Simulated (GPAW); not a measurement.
## Cost against accuracy in the optics of TiB

Aim: to see which settings the spectrum of TiB depends on, and what each costs. The cell comes from an older database entry, whose edges can differ from later determinations, mostly by under a per cent.

Program: GPAW 26.7.0. Level of theory: DFT, PBE, plane-wave PAW (GPAW data sets), scalar-relativistic, RPA, optical limit. Results are calculated unless marked as measured.

The database entry behind the starting cell is an old determination (1949), so it need not match the best structure at ambient conditions.

### Step 1. The structure

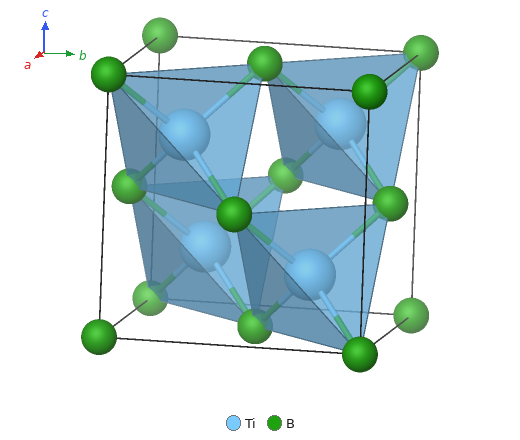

The starting structure, seen slightly off an axis (titanium blue, boron green). This picture shows the conventional cell, with its axes. Bonds to atoms that aren't drawn are left out. Some periodic images of atoms are drawn too.

As a file:

```
Ti B
1.0
     0.00000    2.10100    2.10100
     2.10100    0.00000    2.10100
     2.10100    2.10100    0.00000
Ti B
1 1
Direct
  0.75000 0.75000 0.75000
  0.00000 0.00000 0.00000
```

### Step 2. Ground state

First the ground state: is it a metal or has it a gap?

This step: DFT, PBE, plane-wave PAW (GPAW data sets), scalar-relativistic, ground state (GPAW 26.7.0).

Contents of gs.py:

```python
from ase import Atoms
from ase.dft.bandgap import bandgap
from gpaw import GPAW, PW, FermiDirac

atoms = Atoms(['Ti', 'B'],
              cell=[[0.000000000000, 2.101000000000, 2.101000000000],
                    [2.101000000000, 0.000000000000, 2.101000000000],
                    [2.101000000000, 2.101000000000, 0.000000000000]],
              scaled_positions=[[0.750000000000, 0.750000000000, 0.750000000000],
                                [0.000000000000, 0.000000000000, 0.000000000000]],
              pbc=[True, True, True])
atoms.calc = GPAW(mode=PW(400), xc='PBE', kpts={'size': (9, 9, 9), 'gamma': True},
                  occupations=FermiDirac(0.05), maxiter=150, txt='gs.txt')
print('energy (eV)', atoms.get_potential_energy())
print('Fermi level (eV)', atoms.calc.get_fermi_level())
print('valence electrons', atoms.calc.get_number_of_electrons())
print('gap (eV)', bandgap(atoms.calc, output=None)[0])
print('direct gap (eV)', bandgap(atoms.calc, direct=True, output=None)[0])
atoms.calc.write('gs.gpw')
```

Launch:

```console
OMP_NUM_THREADS=1 python gs.py
```

Numbers of over 12 decimals in the logs are rounded to 6 here.

Output:

```text
__  _  _
 | _ |_)|_||  |
 |__||  | ||/\| - 26.7.0

Versions:
  Python: 3.12.14
  ASE:    3.29.0
  Numpy:  2.5.5
  Scipy:  1.18.1
  Libxc:  7.0.0

Input parameters:
  mode=PW(ecut=400.0),
  kpts=MonkhorstPack(size=(9, 9, 9), gamma=True),
  maxiter=150,
  occupations=Occupations(name='fermi-dirac', width=0.05, fixmagmom=False),
  xc=XC(name='PBE')

Diagonalizing LCAO Hamiltonian
Converting LCAO to pw mode

[...]
| band index |      eig [eV] | occ [0-2] |
|          0 |       -44.280 |     2.000 |
|          1 |       -20.426 |     2.000 |
|          2 |       -20.426 |     2.000 |
[...]
|         11 |        23.282 |     0.000 |
|         12 |        23.282 |     0.000 |

No gap
No difference between direct/indirect transitions

--- standard output ---
energy (eV) -8.722686
Fermi level (eV) 10.553724
valence electrons 15.0
gap (eV) 0.0
direct gap (eV) 0.0
[key lines of the parts left out:]
Converged in 9 steps
Free energy:      -8.726656
dipole moment: (-2.254442, -2.254442, -2.254442)  # |e|*Ang
```

Run time: 4.9 s. Hardware: 1 thread of Intel Xeon Platinum 8375C at 2.90GHz (Ice Lake), shared host; peak memory 0.13 GiB.

This step gave:

| Quantity | Value |
| --- | --- |
| energy | -8.723 eV |
| Fermi energy | 10.55 eV |
| electrons | 15 |

There are states at the Fermi level within the smearing, so the occupations stay smeared and the carriers get a Drude term.

### Step 3. Bands for the response

The response needs many more empty bands than the density does.

This step: DFT, PBE, plane-wave PAW (GPAW data sets), scalar-relativistic, bands at fixed density (GPAW 26.7.0).

Contents of nscf.py:

```python
from ase.dft.bandgap import bandgap
from gpaw import GPAW, FermiDirac

calc = GPAW('gs.gpw').fixed_density(kpts={'size': (24, 24, 24), 'gamma': True}, nbands=26, convergence={'bands': 20},
                                    occupations=FermiDirac(0.05), txt='nscf.txt')
print('gap (eV)', bandgap(calc, output=None)[0])
print('direct gap (eV)', bandgap(calc, direct=True, output=None)[0])
print('top band over the Fermi level (eV)', min(calc.get_eigenvalues(kpt=k)[19] for k in range(len(calc.get_ibz_k_points()))) - calc.get_fermi_level())
calc.write('full.gpw', mode='all')
```

Launch:

```console
OMP_NUM_THREADS=1 python nscf.py
```

Output:

```text
Diagonalizing LCAO Hamiltonian
Converting LCAO to pw mode
convergence criteria:
- Maximum integral of absolute [eigenst]ate change: 4e-08 eV^2 / valence electron
maximum number of iterations: 150

SCF iterations
|iter     |      energy | eigst |  dens |
|iter:   1||             | +2.14 |       |
|iter:   2||             | -0.18 |       |
|iter:   3||             | -2.09 |       |
|iter:   4||             | -3.98 |       |
|iter:   5||             | -5.95 |       |
|iter:   6||             | -7.56c|       |
SCF steps: 6
  __  _  _
 | _ |_)|_||  |
 |__||  | ||/\| - 26.7.0

Versions:
  Python: 3.12.14
  ASE:    3.29.0
  Numpy:  2.5.5
  Scipy:  1.18.1
  Libxc:  7.0.0

Input parameters:
  mode=PW(ecut=400.0),
  convergence={'bands': 20},
  gpts=array([14, 14, 14]),
  kpts=MonkhorstPack(size=(24, 24, 24), gamma=True),
  maxiter=150,
  nbands=26,
  occupations=Occupations(name='fermi-dirac', width=0.05, fixmagmom=False),
  parallel={},
  xc=XC(name='PBE')

--- standard output ---
gap (eV) 0.0
direct gap (eV) 0.0
top band over the Fermi level (eV) 25.300245
```

Elapsed: 40 s, on 1 thread; peak memory 0.23 GiB.

### Step 4. Dielectric function, RPA

Local fields let the induced charge screen the field inside the cell, which as a rule lowers ε, most along directions where the density is uneven.

This step: DFT, PBE, plane-wave PAW (GPAW data sets), scalar-relativistic, RPA, optical limit (GPAW 26.7.0).

Contents of df.py:

```python
from gpaw.response.df import DielectricFunction

df = DielectricFunction('full.gpw', frequencies={'type': 'nonlinear', 'domega0': 0.03, 'omega2': 8},
                        ecut=50,
                        eta=0.1,
                        nbands=20,
                        rate=0.2,
                        txt='df.txt')
for direction in ['x']:
    df.get_dielectric_function(xc='RPA', direction=direction, filename=f'df_{direction}.csv')
```

Launch:

```console
OMP_NUM_THREADS=1 python df.py
```

Output:

```text
Using integrator: PointIntegrator
NonLinearFrequencyDescriptor(from 0.000 to 88.070 eV, 529 points)
Nonperiodic BCs:  [False False False]
Using integrator: PointIntegrator
NonLinearFrequencyDescriptor(from 0.000 to 88.070 eV, 529 points)
Nonperiodic BCs:  [False False False]
Using integrator: PointIntegrator

Calculating chi0 body with:
    Ground state adapter containing:
    Number of spins: 1
    Number of kpoints: 13824
    Number of irreducible kpoints: 413
    Number of completely occupied states: 6
    Number of partially occupied states: 8

[...]
Integral kind: spectral function wings

Calculating drude chi0 with:
    Number of frequency points:529
    Plasma frequency decay rate: 0.2 eV

    Ground state adapter containing:
    Number of spins: 1
    Number of kpoints: 13824
    Number of irreducible kpoints: 413
    Number of completely occupied states: 6
    Number of partially occupied states: 8

Symmetries of q_c:
    Direct symmetries (Uq -> q): 24
    Indirect symmetries (TUq -> q): 24
In total 48 allowed symmetries.

413 groups of equivalent kpoints. 97.012442% reduction.

Integral kind: intraband
Plasma frequency:
[[6.4-0.j 0. -0.j 0. +0.j]
 [0. -0.j 6.4-0.j 0. +0.j]
 [0. +0.j 0. +0.j 6.4-0.j]]
```

Elapsed: 11 s, on 1 thread; peak memory 0.24 GiB.

This step gave:

```
main peak of the optical conductivity above 1 eV, first axis : 6.131 eV
```

The Im ε, E ∥ x has structure finer than the step of the table below, so its rows give means over 1 eV, whole bins alone (the curve runs from 0.619 to 19.9 eV). Peaks (eV: height): 3.3: 12.2, 4.9: 10.9, 8.4: 5.52, 14.2: 2.92.

Im ε, E ∥ x against photon energy; means over each step:

```
photon energy (eV)  Im ε, E ∥ x
                 2         14.1
                 3         11.2
                 4         8.69
                 5         9.79
                 6         8.82
                 7         5.93
                 8         4.21
                 9         4.20
                10         2.72
                11         2.15
                12         1.45
                13         1.12
                14         2.36
                15         2.20
                16         1.54
                17         1.05
                18        0.775
                19        0.629
```

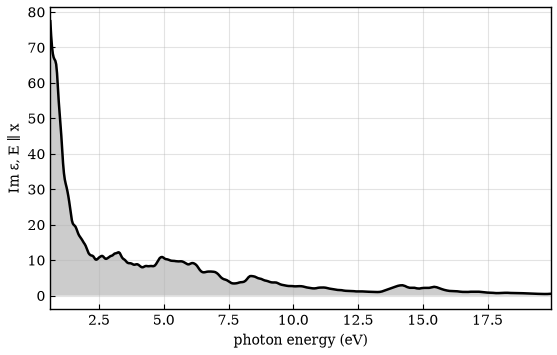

Im ε, E ∥ x against photon energy.

### Step 5. Local-field cutoff, 100 eV

The size of the dielectric matrix is changed.

df.py: that of step 4 with these lines changed.

```diff
@@ -3,3 +3,3 @@
 df = DielectricFunction('full.gpw', frequencies={'type': 'nonlinear', 'domega0': 0.03, 'omega2': 8},
-                        ecut=50,
+                        ecut=100,
                         eta=0.1,
```

Launch:

```console
OMP_NUM_THREADS=1 python df.py
```

Output:

```text
Using integrator: PointIntegrator
NonLinearFrequencyDescriptor(from 0.000 to 88.070 eV, 529 points)
Nonperiodic BCs:  [False False False]
Using integrator: PointIntegrator
NonLinearFrequencyDescriptor(from 0.000 to 88.070 eV, 529 points)
Nonperiodic BCs:  [False False False]
Using integrator: PointIntegrator

Calculating chi0 body with:
    Ground state adapter containing:
    Number of spins: 1
    Number of kpoints: 13824
    Number of irreducible kpoints: 413
    Number of completely occupied states: 6
    Number of partially occupied states: 8

[...]
Integral kind: spectral function wings

Calculating drude chi0 with:
    Number of frequency points:529
    Plasma frequency decay rate: 0.2 eV

    Ground state adapter containing:
    Number of spins: 1
    Number of kpoints: 13824
    Number of irreducible kpoints: 413
    Number of completely occupied states: 6
    Number of partially occupied states: 8

Symmetries of q_c:
    Direct symmetries (Uq -> q): 24
    Indirect symmetries (TUq -> q): 24
In total 48 allowed symmetries.

413 groups of equivalent kpoints. 97.012442% reduction.

Integral kind: intraband
Plasma frequency:
[[6.4-0.j 0. -0.j 0. +0.j]
 [0. -0.j 6.4-0.j 0. +0.j]
 [0. +0.j 0. +0.j 6.4-0.j]]
```

The job ended after 14 s (1 thread; peak memory 0.3 GiB).

Read-outs, printed or worked out from the files:

- main peak of the optical conductivity above 1 eV, first axis: 6.185 eV

The Im ε has structure finer than the step of the table below, so its rows give means over 1 eV, whole bins alone (the curve runs from 0.619 to 19.9 eV). Peaks (eV: height): base run 3.3: 12.2, 4.9: 10.9, 8.4: 5.52, 14.2: 2.92; local-field cutoff, 100 eV 3.3: 11.7, 4.9: 9.93, 8.5: 5.28, 14.2: 2.80.

The runs together. The Im ε by photon energy; means over each step:

```
photon energy (eV)  base run  local-field cutoff, 100 eV
                 2      14.1                        14.2
                 3      11.2                        10.8
                 4      8.69                        8.20
                 5      9.79                        8.96
                 6      8.82                        8.28
                 7      5.93                        5.95
                 8      4.21                        4.02
                 9      4.20                        4.32
                10      2.72                        2.92
                11      2.15                        2.35
                12      1.45                        1.59
                13      1.12                        1.19
                14      2.36                        2.26
                15      2.20                        2.13
                16      1.54                        1.56
                17      1.05                        1.04
                18     0.775                       0.774
                19     0.629                       0.643
```

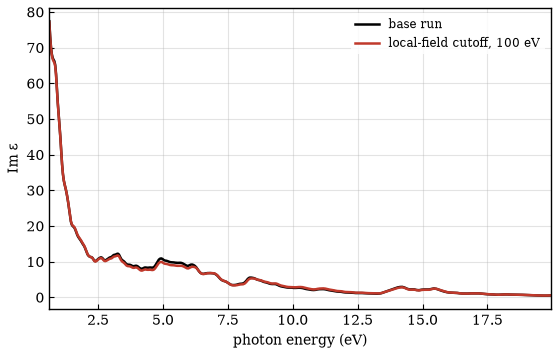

Im ε against photon energy.

The conductivity's main peak above 1 eV goes from 6.13 to 6.19 eV, at about the same cost with the bands' step included (this step alone took 14 s, against 11 s).

### Step 6. Tetrahedron sum

Another way to do the sum over the zone.

df.py: that of step 5 with these lines changed.

```diff
@@ -3,5 +3,6 @@
 df = DielectricFunction('full.gpw', frequencies={'type': 'nonlinear', 'domega0': 0.03, 'omega2': 8},
-                        ecut=100,
+                        ecut=50,
                         eta=0.1,
                         nbands=20,
+                        integrationmode='tetrahedron integration',
                         rate=0.2,
```

Launch:

```console
OMP_NUM_THREADS=1 python df.py
```

Output:

```text
Using integrator: TetrahedronIntegrator
NonLinearFrequencyDescriptor(from 0.000 to 88.070 eV, 529 points)
Nonperiodic BCs:  [False False False]
Using integrator: TetrahedronIntegrator
NonLinearFrequencyDescriptor(from 0.000 to 88.070 eV, 529 points)
Nonperiodic BCs:  [False False False]
Using integrator: TetrahedronIntegrator

Calculating chi0 body with:
    Ground state adapter containing:
    Number of spins: 1
    Number of kpoints: 13824
    Number of irreducible kpoints: 413
    Number of completely occupied states: 6
    Number of partially occupied states: 8

[...]
In total 48 allowed symmetries.

413 groups of equivalent kpoints. 97.012442% reduction.

Calculating drude chi0 with:
    Number of frequency points:529
    Plasma frequency decay rate: 0.2 eV

    Ground state adapter containing:
    Number of spins: 1
    Number of kpoints: 13824
    Number of irreducible kpoints: 413
    Number of completely occupied states: 6
    Number of partially occupied states: 8

Symmetries of q_c:
    Direct symmetries (Uq -> q): 24
    Indirect symmetries (TUq -> q): 24
In total 48 allowed symmetries.

413 groups of equivalent kpoints. 97.012442% reduction.

Plasma frequency:
[[6.83+0.j 0.  +0.j 0.  -0.j]
 [0.  -0.j 6.83+0.j 0.  +0.j]
 [0.  +0.j 0.  +0.j 6.83+0.j]]
```

It took 19 s on 1 thread; peak memory 0.25 GiB.

Read-outs, printed or worked out from the files:

* main peak of the optical conductivity above 1 eV, first axis: 5.666 eV

The tetrahedron sum gives smoother curves; where it departs from the point sum, at least one of the two isn't converged on this mesh.

The Im ε has structure finer than the step of the table below, so its rows give means over 1 eV, whole bins alone (the curve runs from 0.619 to 19.9 eV). Peaks (eV: height): base run 3.3: 12.2, 4.9: 10.9, 8.4: 5.52, 14.2: 2.92; tetrahedron sum 4.9: 10.9, 8.4: 5.51, 14.1: 2.94.

The runs together. The Im ε by photon energy; means over each step:

```
photon energy (eV)  base run  tetrahedron sum
                 2      14.1             14.9
                 3      11.2             11.4
                 4      8.69             8.93
                 5      9.79             9.81
                 6      8.82             8.79
                 7      5.93             5.95
                 8      4.21             4.16
                 9      4.20             4.24
                10      2.72             2.73
                11      2.15             2.17
                12      1.45             1.46
                13      1.12             1.12
                14      2.36             2.35
                15      2.20             2.21
                16      1.54             1.54
                17      1.05             1.04
                18     0.775            0.779
                19     0.629            0.630
```

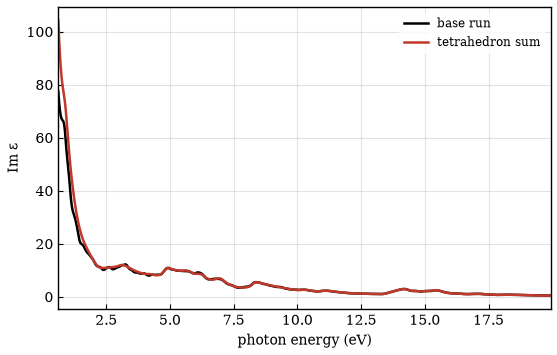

Im ε, plotted against photon energy.

The conductivity's main peak above 1 eV goes from 6.13 to 5.67 eV, at about the same cost with the bands' step included (this step alone took 19 s, against 11 s).

### Step 7. Another setting tried

In this try the input is made faulty on purpose, to show what that does.

df.py: that of step 6 with these lines changed.

```diff
@@ -6,4 +6,4 @@
                         nbands=20,
-                        integrationmode='tetrahedron integration',
                         rate=0.2,
+                        intraband=False,
                         txt='df.txt')
```

Launch:

```console
OMP_NUM_THREADS=1 python df.py
```

Output:

```text
Using integrator: PointIntegrator
NonLinearFrequencyDescriptor(from 0.000 to 88.070 eV, 529 points)
Nonperiodic BCs:  [False False False]
Using integrator: PointIntegrator
NonLinearFrequencyDescriptor(from 0.000 to 88.070 eV, 529 points)
Nonperiodic BCs:  [False False False]

Calculating chi0 body with:
    Ground state adapter containing:
    Number of spins: 1
    Number of kpoints: 13824
    Number of irreducible kpoints: 413
    Number of completely occupied states: 6
    Number of partially occupied states: 8

    Linear response parametrization:
    q_c: [0.0, 0.0, 0.0]
    Number of frequency points: 529
    Planewave cutoff: 50.0
    Number of bands: 20
    Number of planewaves: 15
    Broadening (eta): 0.1

Integrating chi0 body.

Symmetries of q_c:
    Direct symmetries (Uq -> q): 24
    Indirect symmetries (TUq -> q): 24
In total 48 allowed symmetries.

413 groups of equivalent kpoints. 97.012442% reduction.

Integral kind: spectral function

Calculating chi0 optical extensions with:
    Ground state adapter containing:
    Number of spins: 1
    Number of kpoints: 13824
    Number of irreducible kpoints: 413
    Number of completely occupied states: 6
    Number of partially occupied states: 8

    Linear response parametrization:
    Number of frequency points: 529
    Planewave cutoff: 50.0
    Number of bands: 20
    Number of planewaves: 15
    Broadening (eta): 0.1
Integrating chi0 head and wings.

Symmetries of q_c:
    Direct symmetries (Uq -> q): 24
    Indirect symmetries (TUq -> q): 24
In total 48 allowed symmetries.

413 groups of equivalent kpoints. 97.012442% reduction.

Integral kind: spectral function wings
```

It took 11 s on 1 thread; peak memory 0.24 GiB.

The run finished. A setting was moved off its sound value on purpose, so it serves as a test and not as the result.

The fault put into the input: the carriers' term left out of a metal.

The cure is to go back to the base run's input.

The conductivity's main peak above 1 eV stays at 6.13 eV, at about the same cost with the bands' step included (this step alone took 11 s, against 11 s).

The Im ε has structure finer than the step of the table below, so its rows give means over 1 eV, whole bins alone (the curve runs from 0.619 to 19.9 eV). Peaks (eV: height): sound run 3.3: 12.2, 4.9: 10.9, 8.4: 5.52, 14.2: 2.92; this run 0.8: 40.9.

The runs together. Table of Im ε by photon energy; means over each step:

```
photon energy (eV)  sound run  this run
                 2       14.1      11.9
                 3       11.2      10.5
                 4       8.69      8.43
                 5       9.79      9.65
                 6       8.82      8.74
                 7       5.93      5.88
                 8       4.21      4.17
                 9       4.20      4.17
                10       2.72      2.70
                11       2.15      2.14
                12       1.45      1.44
                13       1.12      1.11
                14       2.36      2.35
                15       2.20      2.20
                16       1.54      1.53
                17       1.05      1.04
                18      0.775     0.773
                19      0.629     0.627
```

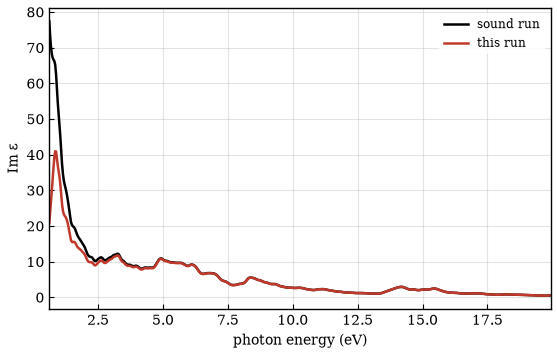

Im ε, plotted against photon energy.

(Continued in part 2 of 2.)

[Machine, clock and banner lines and Python warnings are left out of the logs.]

[Logs are printed without paths, hosts, clocks, repeated set-up lines and the standing remarks that a program may print on its own settings, such as how far it seeks lower states.]

[Hosts, paths, dates, database ids (printed as entryN), source tags and the programs' standing remarks are cut or masked in the printed files.]
